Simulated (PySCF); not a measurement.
**quartet OH: levels of theory compared**

We compute a comparison of 6 runs (UB3LYP/6-31G*, U-wB97X/aug-cc-pVTZ, UB3LYP/aug-cc-pVTZ, UBHLYP/aug-cc-pVTZ, UPBE0/aug-cc-pVTZ, USCS-MP2/aug-cc-pVTZ) of quartet OH. 

The results are computed with PySCF 2.14.0.

2 further runs of the same task are left out: 1 that didn't finish, 1 set aside as unsound or not needed.

**Experimental background.**

The best established values for the free radical concern the A ²Σ⁺–X ²Π transition. Comb-referenced laser-induced fluorescence on a cold molecular beam puts the v = 0 origin of A at 971954529.2 MHz for ¹⁶OH and at 973940524.8 MHz for ¹⁶OD, the latter with errors of 0.021 and 0.062 MHz [1]. These are origins of an effective Hamiltonian written in N². The stretch is softer in A than in X, so zero-point energy lowers the origin by roughly 280 cm⁻¹ in OH and 200 cm⁻¹ in OD relative to the difference between the potential minima.

For OD, a fit to earlier term values gives 32528.873 cm⁻¹, counted from the lowest X level [2]. This is about 42 cm⁻¹ above the beam value because the zero of energy differs.

The rotational constants of A (v = 0) are 508601.5809 ± 0.0053 MHz for OH and 271124.841 ± 0.013 MHz for OD [1]. For X (v = 0), a global fit from earlier work gives 555661.4693 and 296158.6891 MHz [1], while another set based on earlier data has 18.5504 and 9.8831 cm⁻¹ [2]. The two OH values differ by about 0.016 cm⁻¹, probably through the form of the Hamiltonian. The spin-orbit constant of X in OH, also from earlier data, is −139.0746 cm⁻¹ [2].

Hyperfine constants of A (v = 0) come from fits that join the beam lines to earlier splittings. For the proton, b_F is 772.077 ± 0.026 MHz and c is 161.732 ± 0.068 MHz; for the deuteron they are 118.468 ± 0.020 and 24.863 ± 0.056 MHz, with eQq₀ = 0.277 ± 0.026 MHz [1]. The ratios of H to D, near 6.5, are those expected from the nuclear moments.

The D ²Σ⁻ state was measured by vacuum-ultraviolet Fourier-transform absorption in discharges through water vapour and helium. Counted from the lowest X level, its v = 0 and v = 1 origins are 81798.3457 ± 0.0084 and 84361.745 ± 0.033 cm⁻¹ in OH, and 81904.8700 ± 0.0092 and 83813.5024 ± 0.0059 cm⁻¹ in OD [2]. The vibrational intervals are thus 2563.40 and 1908.63 cm⁻¹. In OD, B is 8.22893 ± 0.00045 cm⁻¹ for v = 0 and 8.0568 ± 0.0059 cm⁻¹ for v = 1 [2].

Matrix values are less direct. The OH stretch lies at 3548.5 cm⁻¹ in irradiated, carbon-doped solid argon at 10 K [4]. A harmonic frequency for the free radical should be roughly 190 cm⁻¹ higher, mostly through anharmonicity, with some 20 cm⁻¹ due to the matrix. In solid neon at 7 K, OH from photolysed trace water shows sharp lines at 308 and 283 nm [3], which match the 0–0 and 1–0 bands of A–X.

The most doubtful value for structural comparison is B = 15.201 ± 0.014 cm⁻¹ for D (v = 0) in OH, a locally perturbed level fitted with higher-order terms [2]. It is about two per cent below what mass scaling from OD gives.

Sources

[1] "Precision spectra of $A\, ^2\Sigma^+,v'=0 \leftarrow X\, ^2\Pi_{3/2},v''=0,J''=3/2$ transitions in $^{16}$OH and $^{16}$OD" (2018, arXiv:1805.10194)
[2] "High-resolution one-photon absorption spectroscopy of the $D\,{}^2\Sigma^- \leftarrow X\,{}^2\Pi$ system of radical OH and OD" (2017, arXiv:1709.02509)
[3] "Can neutral and ionized PAHs be carriers of the UV extinction bump and the diffuse interstellar bands?" (2011, arXiv:1108.2972)
[4] "Laboratory experiments on the low temperature formation of carbonaceous grains in the ISM" (2017, arXiv:1710.08445)

This is context; the session makes no direct comparison.

### 1 The structure to begin with

OH: 2 atoms, total charge 0, spin state quartet. SMILES of the parent species: `[OH]`. Geometry: relaxed at GFN2-xTB. That shape belongs to the parent species and isn't relaxed for this state.

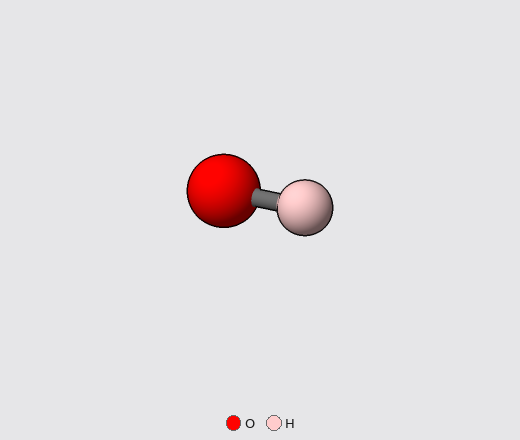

Viewed from a chosen angle; oxygen red, hydrogen pink.

### 2 A single-point energy at UB3LYP/6-31G(d) (spherical functions) (run 1)

calc.py

```python
from pyscf import gto, dft

molecule = gto.Mole()
molecule.atom = '''
O      0.778133    -0.249123     0.401435
H     -0.778133     0.249123    -0.401435
'''
molecule.max_memory = 1860
molecule.spin = 3
molecule.verbose = 3
molecule.unit = 'bohr'
molecule.basis = '6-31g*'
molecule.build()

ks = dft.UKS(molecule)
ks.xc = 'b3lyp'
ks.grids.level = 5
ks.conv_tol = 1e-10
ks.kernel()
if not ks.converged:
    ks = ks.newton().run(ks.mo_coeff, ks.mo_occ)

e_final = ks.e_tot
print(f'total energy: {e_final:.8f} hartree')
```

Run with:

```bash
$ OMP_NUM_THREADS=1 python calc.py
```

Standard output:

```text
WARN: HOMO 0.0600022685611927 >= LUMO -0.390657620484261

WARN: HOMO -0.0402364293188988 >= LUMO -0.361262896389826

WARN: HOMO -0.0296539020803039 >= LUMO -0.290753091906302

WARN: HOMO -0.03101590603129 >= LUMO -0.289892644019237

WARN: HOMO -0.0308171700719959 >= LUMO -0.289842137604827

WARN: HOMO -0.0308017883326541 >= LUMO -0.289877044720454

WARN: HOMO -0.0308085873084671 >= LUMO -0.289879942159995

WARN: HOMO -0.0308071967556982 >= LUMO -0.289879415881016

WARN: HOMO -0.0308072941100064 >= LUMO -0.28987961202399

converged SCF energy = -75.407073431584  <S^2> = 3.7522379  2S+1 = 4.0011188
total energy: -75.40707343 hartree
```

Run time: 1.8 s. Hardware: 1 thread of Arm Neoverse V1, shared host; peak memory 0.17 GiB.

### 3 A single-point energy at U-wB97X/aug-cc-pVTZ (run 2)

calc.py

```python
from pyscf import gto, dft

molecule = gto.M(
    atom='''
O      0.411770    -0.131830     0.212430
H     -0.411770     0.131830    -0.212430
''',
    max_memory=1860,
    charge=0,
    verbose=3,
    basis='aug-cc-pvtz',
    spin=3,
)

mf = dft.UKS(molecule)
mf.xc = 'wb97x'
mf.conv_tol = 1e-10
mf.grids.level = 5
mf.kernel()
if not mf.converged:
    mf = mf.newton().run(mf.mo_coeff, mf.mo_occ)

e_final = mf.e_tot
print('E = %.10f Eh' % e_final)
```

Run with:

```bash
$ OMP_NUM_THREADS=1 python calc.py
```

Standard output:

```text
WARN: HOMO 0.0317427916464155 >= LUMO -0.425360545497465

WARN: HOMO -0.200835758564589 >= LUMO -0.467594298042275

WARN: HOMO -0.186934362580464 >= LUMO -0.298075835045874

WARN: HOMO -0.187233090708228 >= LUMO -0.254094512994578

WARN: HOMO -0.187871901760646 >= LUMO -0.243374050907845

WARN: HOMO -0.187237207891986 >= LUMO -0.240235111715554

WARN: HOMO -0.186999423742503 >= LUMO -0.238799035661317

WARN: HOMO -0.186973894071155 >= LUMO -0.238606929501639

WARN: HOMO -0.186961513089631 >= LUMO -0.238646297499342

WARN: HOMO -0.186960867528034 >= LUMO -0.23866147444644

WARN: HOMO -0.186961685326624 >= LUMO -0.238663308851131

WARN: HOMO -0.186961571810933 >= LUMO -0.238663868471661

converged SCF energy = -75.4575037997285  <S^2> = 3.7542859  2S+1 = 4.0021424
E = -75.4575037997 Eh
```

Run time: 7.2 s. Hardware: 1 thread of Arm Neoverse V1, shared host; peak memory 0.32 GiB.

Runs 3 to 5 aren't shown in full; the table further down has their settings and results.

### 4 The energy at USCS-MP2/aug-cc-pVTZ (run 6)

job.py

```python
from pyscf import gto, mp

mol = gto.M(
    atom='O 0.411770 -0.131830 0.212430; H -0.411770 0.131830 -0.212430',
    verbose=3,
    basis='aug-cc-pvtz',
    spin=3,
    max_memory=1860,
)

calc0 = mol.UHF()
calc0.conv_tol = 1e-10
calc0.kernel()
if not calc0.converged:
    calc0 = calc0.newton().run(calc0.mo_coeff, calc0.mo_occ)

pt = mp.MP2(calc0, frozen=1).run()
e_final = calc0.e_tot + 1.2 * pt.e_corr_os + pt.e_corr_ss / 3
print(f'total energy: {e_final:.8f} hartree')
```

Run with:

```bash
$ OMP_NUM_THREADS=1 python job.py
```

Standard output:

```text
WARN: HOMO 0.0271053542101285 >= LUMO -0.434082645661469

WARN: HOMO -0.181473943124827 >= LUMO -0.336651296718075

converged SCF energy = -75.192785907776  <S^2> = 3.7595298  2S+1 = 4.004762
E(UMP2) = -75.3462697874445  E_corr = -0.153483879668466
E(SCS-UMP2) = -75.3428615114109  E_corr = -0.150075603634909
total energy: -75.34286151 hartree
```

It took 1.6 s on 1 thread of Arm Neoverse V1, shared host; peak memory 0.14 GiB.

### 5 All runs side by side

```csv
run,level,integration grid,frozen core orbitals,energy (Eh),dipole moment (D) of the reference,HOMO energy (eV),⟨S²⟩,wall time
1,UB3LYP/6-31G* (spherical functions),5,–,-75.407073,2.65,-0.84,3.752,1.8 s
2,U-wB97X/aug-cc-pVTZ,5,–,-75.457504,3.33,-5.09,3.754,7.2 s
3,UB3LYP/aug-cc-pVTZ,5,–,-75.487230,2.76,-3.32,3.753,5.4 s
4,UBHLYP/aug-cc-pVTZ,5,–,-75.462285,2.92,-4.04,3.754,5.7 s
5,UPBE0/aug-cc-pVTZ,5,–,-75.410470,2.93,-3.47,3.753,5.1 s
6,USCS-MP2/aug-cc-pVTZ,–,1,-75.342862,3.35,-5.31,3.760,1.6 s
```

### 6 What came out

| quantity | value |
| --- | --- |
| run 6: total energy | -75.34286 Eh |
| run 6: dipole moment (Hartree–Fock density) | 3.35 D |
| run 6: HOMO energy (Hartree–Fock orbitals) (highest over α and β) | -5.31 eV |
| run 6: LUMO energy (Hartree–Fock orbitals) (lowest over α and β) | -1.98 eV |
| run 6: correlation energy (1 core orbital frozen) | -150.1 mEh |
| run 6: ⟨S²⟩ of the reference determinant | 3.760 |

What this shows: Over runs 1, 2, 3, 4, 5 the dipole moment (its size) runs from 2.65 D (UB3LYP/6-31G*) to 3.33 D (U-wB97X/aug-cc-pVTZ). The two ends differ in method and basis. Totals of different functionals can't be ranked against each other. All runs together took 27 s, the longest 7.2 s.
